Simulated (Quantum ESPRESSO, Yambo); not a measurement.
# A GW chain in Yambo: BeTe (F-43m), part 3 of 3

Wanted: ground state, empty states, screening and self-energy for BeTe (F-43m).

Quantum ESPRESSO 7.5 and Yambo 5.3.0; PBE and many-body steps on it, plane waves. Known limits of the many-body steps: not at the basis limit; no spin-orbit coupling; coarse k mesh.

So far. Step 3 (Bands along the symmetry lines): The gap is 2.027 eV, as in the run before at this level. Step 4 (Empty states on the mesh, 4×4×4 mesh, 117 bands): On this mesh the gap is 2.027 eV.

### 6. Screening and self-energy, 4×4×4 mesh, 117 bands, screening to 197.3 eV

G0W0 replaces the xc potential by the self-energy, built once from these orbitals. Only a window of levels is corrected, while the sums run over the empty bands that the input names.

This step: G0W0 on PBE, plane waves, norm-conserving pseudopotentials.

Contents of gw1.in:

```
HF_and_locXC
gw0
dyson
ppa
em1d
rim_cut
RandQpts= 1000000
RandGvec= 1 RL
EXXRLvcs= 88 Ry
VXCRLvcs= 352 Ry
Chimod= "HARTREE"
% BndsRnXp
 1 | 117 |
%
NGsBlkXp= 14.5 Ry
% LongDrXp
 1 | 1 | 1 |
%
% GbndRnge
 1 | 117 |
%
DysSolver= "n"
ExtendOut
PPAPntXp= 27.21138 eV
% QPkrange
 1 | 1 | 13 | 16 |
 7 | 7 | 13 | 16 |
%
```

Started as:

```
OMP_NUM_THREADS=1 mpirun -n 4 yambo -F gw1.in -J gw1 -C gw1 > gw1.log
```

The program printed:

```text
 Yambo, version 5.3.0

 [02] CORE Variables Setup
 =========================

  [... cell, symmetries and grids as in the set-up ...]

  [02.05] Energies & Occupations
  ==============================

  [X] === General ===
  [X] Electronic Temperature                        :  0.000000  0.000000 [eV K]
  [X] Bosonic    Temperature                        :  0.000000  0.000000 [eV K]
  [X] Finite Temperature mode                       : no
  [X] El. density                                   :  0.61673E+24 [cm-3]
  [X] Fermi Level                                   :  8.438418 [eV]

  [X] === Gaps and Widths ===
  [X] Conduction Band Min                           :  2.026900 [eV]
  [X] Valence Band Max                              :  0.000000 [eV]
  [X] Filled Bands                                  :  14
  [X] Empty Bands                                   :   15  117
  [X] Direct Gap                                    :  3.644779 [eV]
  [X] Direct Gap localized at k                     :  1
  [X] Indirect Gap                                  :  2.026900 [eV]
  [X] Indirect Gap between kpts                     :   1   7
  [X] Last valence band width                       :  3.120670 [eV]
  [X] 1st conduction band width                     :  3.269928 [eV]

 [03] Transferred momenta grid and indexing
 ==========================================

 IBZ Q-points                                      :   8
 BZ  Q-points                                      :   64

 K/Q-points units:
 rlu = crystal or reduced units; cc = cartesian coordinates; iku = interal k-units

 Q [1]          [rlu]:  0.000000  0.000000  0.000000
 Q [2]          [rlu]:  0.54651E-16  0.26895E-16  0.25000
 Q [3]          [rlu]: -0.10930E-15 -0.53790E-16 -0.50000
 Q [4]          [rlu]:  0.45585E-17  0.25000      0.25000
 Q [5]          [rlu]:  0.71568E-16  0.25000      0.50000
 Q [6]          [rlu]:  0.40755E-16  0.25000     -0.25000
 Q [7]          [rlu]: -0.91171E-17 -0.50000     -0.50000
 Q [8]          [rlu]:  0.250000 -0.500000 -0.250000

 [04] Coloumb potential Random Integration (RIM)
 ===============================================

  [04.01] RIM initialization
  ==========================

  * Diagonal components only detected *

  8 x (sBL volume)        :  0.101203 [a.u.]
  sBZ random points       :  1000000
  Points outside the sBZ  :   7968281
  RL volume               :  0.809622 [a.u.]
  Integrated volume       :  0.812845 [a.u.]

  [04.02] RIM integrals
  =====================

  Gamma point sphere radius             :  0.084531 [a.u.]
  Points outside the sphere             :   800476
  [Int_sBZ(q=0) 1/q^2]*(Vol_sBZ)^(-1/3) =:  7.776341
                                 should be <:  7.795600

  Summary of Coulomb integrals for non-metallic bands |Q|[au] RIM/Bare

  Q [1] 0.100000E-4 0.997530 * Q [2] 0.254239 1.068480
  Q [4] 0.293569 1.066792 * Q [6] 0.415170 1.029814
  Q [5] 0.486830 1.022655 * Q [3] 0.508477 1.020683
  Q [7] 0.587139 1.017590 * Q [8] 0.656441 1.014612

 [05] Dipoles
 ============

  [05.01] Setup: observables and procedures
  =========================================

 [06] Dynamic Dielectric Matrix (PPA)
 ====================================

 [WR./gw1//ndb.pp]---------------------------------------------------------------
  Brillouin Zone Q/K grids (IBZ/BZ)                :    8   64    8   64
  RL vectors                                       :   5209 [WF]
  Coulomb cutoff potential                         : none
  Electronic Temperature                           :  0.000000 [K]
  Bosonic    Temperature                           :  0.000000 [K]
  PPA    diel. fun.  energies                      : Perdew, Burke & Ernzerhof(X)+Perdew, Burke & Ernzerhof(C)
  wavefunctions                                    : Perdew, Burke & Ernzerhof(X)+Perdew, Burke & Ernzerhof(C)
  Global Gauge                                     : length
  X matrix size                                    :  307
  X band range                                     :    1  117
  X e/h energy range                               : -1.000000 -1.000000 [eV]
  X Time ordering                                  : R
  X Hxc Kernel                                     : HARTREE
  X Drude frequency                                :  0.000000  0.000000
  X poles                                          :  100.0000 [o/o]
  RL vectors in the sum                            :   5209
  [r,Vnl] included                                 : yes
  Field direction                                  :  0.577350E-5  0.577350E-5  0.577350E-5
  BZ energy Double Grid                            : no
  BZ energy DbGd points                            : 0
  BZ Q point size factor                           : -1.000000
  X Optical Averaged directions                    : none

 [07] Local Exchange-Correlation + Non-Local Fock
 ================================================

 [VXC] Plane waves :   34327
 [EXS] Plane waves :   4285

 QP @ state[ 1 ] K range:  1  1
 QP @ state[ 1 ] b range:  13  16
 QP @ state[ 2 ] K range:   7   7
 QP @ state[ 2 ] b range:  13  16

 [xc] Functional : Perdew, Burke & Ernzerhof(X)+Perdew, Burke & Ernzerhof(C)
 [xc] LIBXC used to calculate xc functional
  PP Number of Atomic Species                      :  2
  NLCC RL compoments                               :   34327
  PP Number of Atomic Species                      :  2
  NLCC RL compoments                               :   34327

 [xc] E_xc :  -22.86069 [Ha]
      E_xc :  -45.72138 [Ry]

  Local XC kind (lXC) : Perdew, Burke & Ernzerhof(X)+Perdew, Burke & Ernzerhof(C)
  Non-Local XC kind (nlXC) : Hartree-Fock

  Corrections @ K [1] :  [eV]
 <13|nlXC|13> = -15.11880 -0.66376E-17 <13|lXC|13> = -13.37048 -0.18882E-15
 <14|nlXC|14> = -15.11873  0.12259E-17 <14|lXC|14> = -13.37048  0.18883E-15
 <15|nlXC|15> = -5.917436 -0.23129E-17 <15|lXC|15> = -10.43562 -0.94401E-16
 <16|nlXC|16> = -5.917939 -0.29569E-17 <16|lXC|16> = -10.43561 -0.23602E-16

  Corrections @ K [7] :  [eV]
 <13|nlXC|13> = -14.62231 -0.34189E-16 <13|lXC|13> = -11.87648  0.14161E-15
 <14|nlXC|14> = -14.62238 -0.10421E-16 <14|lXC|14> = -11.87648 -0.94410E-16
 <15|nlXC|15> = -5.120957 -0.10391E-17 <15|lXC|15> = -8.959031  0.23577E-16
 <16|nlXC|16> = -5.810337  0.27495E-18 <16|lXC|16> = -9.791950  0.58989E-16

 [08] Dyson equation: Newton solver
 ==================================

  [08.01] G0W0 (W PPA)
  ====================

  [  GW  ] Bands range     :    1  117
  [GW/PPA] G damping       :  0.100000 [eV]

  QP @ state[ 1 ] K range:  1  1
  QP @ state[ 1 ] b range:  13  16
  QP @ state[ 2 ] K range:   7   7
  QP @ state[ 2 ] b range:  13  16

   Sc/G bands                                       :    1  117
   Sc/G damping                                     :  0.100000 ev
   Sc bands terminator                              : no
   Sx RL components                                 :   4285

   QP @ state[ 1 ] K range                          :  1  1
   QP @ state[ 1 ] b range                          :  13  16
   QP @ state[ 2 ] K range                          :   7   7
   QP @ state[ 2 ] b range                          :  13  16
   GF energies kind                                 : Perdew, Burke & Ernzerhof(X)+Perdew, Burke & Ernzerhof(C)
   GF WF`s kind                                     : Perdew, Burke & Ernzerhof(X)+Perdew, Burke & Ernzerhof(C)
   Xs energies kind                                 : Perdew, Burke & Ernzerhof(X)+Perdew, Burke & Ernzerhof(C)
   Xs WF`s kind                                     : Perdew, Burke & Ernzerhof(X)+Perdew, Burke & Ernzerhof(C)

 [11] Game Over & Game summary
```

This step gave:

```yaml
g0w0_gap_on_the_points_computed: 2.806 eV
starting_gap_on_the_mesh: 2.027 eV
k_of_the_valence_top: 0, 0, 0
k_of_the_conduction_bottom: 0, -0.5, -0.5
least_direct_g0w0_gap_on_the_computed_points: 4.682 eV
z_at_the_valence_top: 0.8054
z_at_the_conduction_bottom: 0.8174
```

The gap on the mesh goes from 2.03 eV to 2.81 eV, a correction of +0.78 eV.

Limits: finite bands, cutoff and mesh; no spin-orbit coupling; coarse k mesh. v1 is the top filled band, c1 the lowest empty one. The levels before and after the correction (eV, zero at the valence-band top of each column):

```csv
,conduction bottom,valence top
Kohn-Sham,2.03,0.00
G0W0,2.81,0.00
```

|  | level | energy (eV) |
| --- | --- | --- |
| Kohn-Sham | Γ v2-v1 | 0.000 |
| Kohn-Sham | Γ c1-c2 | 3.645 |
| Kohn-Sham | (0 -0.5 -0.5) v2-v1 | -2.578 |
| Kohn-Sham | (0 -0.5 -0.5) c1 | 2.027 |
| Kohn-Sham | (0 -0.5 -0.5) c2 | 2.711 |
| G0W0 | Γ v2-v1 | 0.000 |
| G0W0 | Γ c1-c2 | 4.682 |
| G0W0 | (0 -0.5 -0.5) v2-v1 | -2.767 |
| G0W0 | (0 -0.5 -0.5) c1 | 2.806 |
| G0W0 | (0 -0.5 -0.5) c2 | 3.577 |

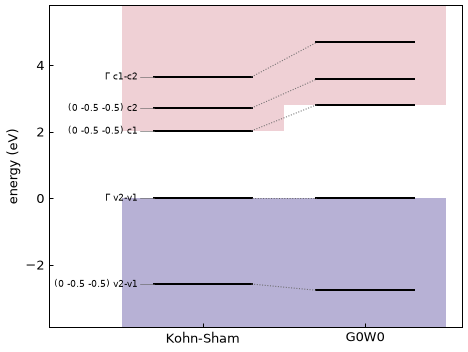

Levels before and after the correction. Shaded: valence and conduction bands.

### 7. Where the time went

Times are wall times on the hardware named with each run, good to a factor of about two.

| step | time | memory (GiB) |
| --- | --- | --- |
| ground state | 5.6 s | 0.28 |
| bands along the symmetry lines | 4.7 s | 0.24 |
| empty states on the mesh | 8.1 s | 0.37 |

### 8. Outcome

```yaml
pbe_gap: 2.03 eV, indirect
g0w0_gap_on_the_mesh: 2.81 eV
gw_settings: 4×4×4 mesh, 117 bands, screening to 197.3 eV, Godby-Needs plasmon pole
known_limits: not at the basis limit; no spin-orbit coupling; coarse k mesh
```

What this shows: G0W0 moves the gap on the mesh from 2.03 eV to 2.81 eV (+0.78 eV), with Z of 0.81 and 0.82 at the edges. Only 2 of the mesh's irreducible points were corrected, so a valley elsewhere could overtake. The dearest step here is «screening and self-energy». Against experiment, by G0W0@PBE: the gap of 2.81 eV lies +0.01 eV from the measured 2.8 eV (indirect, quoted 1997); the gap of 2.81 eV lies +0.11 eV from the measured 2.7 eV (indirect, quoted 1997). The calculation has static nuclei and no excitons; a measured gap holds zero-point and thermal motion, which mostly lowers it. With atoms this heavy the missing spin-orbit coupling can matter too. Bands and cutoff are finite, so the gap is not at the basis limit. The miss can reach some tenths of an eV and take either sign; the mesh is an error of its own. In the G0W0 run levels were corrected at 2 k points alone, so a gap called «on the mesh» is the least over those, and an edge elsewhere would be missed. The 4×4×4 mesh is coarse for this cell, which bears on the long-range parts of exchange and screening.

[Paths, hosts, dates, memory and timing lines, banners, echoed tables and standing remarks are left out of the program output.]

[Logs are printed without paths, hosts, clocks, repeated set-up lines and the standing remarks that a program may print on its own settings, such as how far it seeks lower states.]

[Runs of the session that timed out or met a known fault of the program may be left out.]

[Hosts, paths, dates, database ids (printed as entryN), source tags and the programs' standing remarks are cut or masked in the printed files.]
